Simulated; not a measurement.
# Valence photoemission of GaS: which shell makes which peak

GaS (space group P6₃/mmc, No. 194), with a = 3.585 Å and c = 15.500 Å. Computed with PBEsol (a plane-wave cutoff of 420 eV and 12 × 12 × 2 k-points); the density of states was taken on 12 × 12 × 4 k-points. Each shell's density of states is weighted with its atomic cross section and its angular factor (unpolarised light, analyser at 60°) and broadened (Gaussian of 0.1 eV, Lorentzian of 0.1 eV).

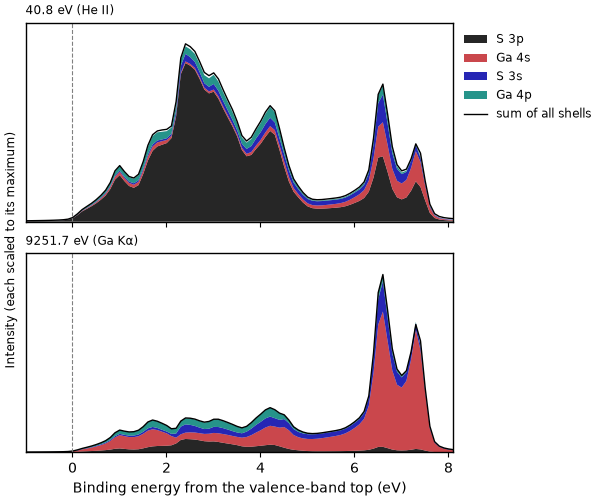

At 40.8 eV the plotted intensity is mainly S 3p (75 %). At 9251.7 eV the plotted intensity is mostly Ga 4s (64 %) with S 3s (15 %) and S 3p (12 %). The share of Ga 4s grows the most on going to the higher photon energy. Between 40.8 and 9251.7 eV the cross section per electron falls by a factor of 270000 for S 3p and of 5700 for Ga 4s. Other strong lines lie outside the plot: S 3s at 12.3 eV and Ga 3d at 14.7 eV. Measured levels of such inner shells lie deeper.

Measured spectra hold satellites and a background too, and their peaks are shifted by self-energy effects.

The run (SCF and DOS, PBEsol, GaS, 8 atoms, k-mesh 12×12×2, cutoff 420 eV, dense mesh 12×12×4) took 12 s on 4 threads of Arm Neoverse V2, shared host.
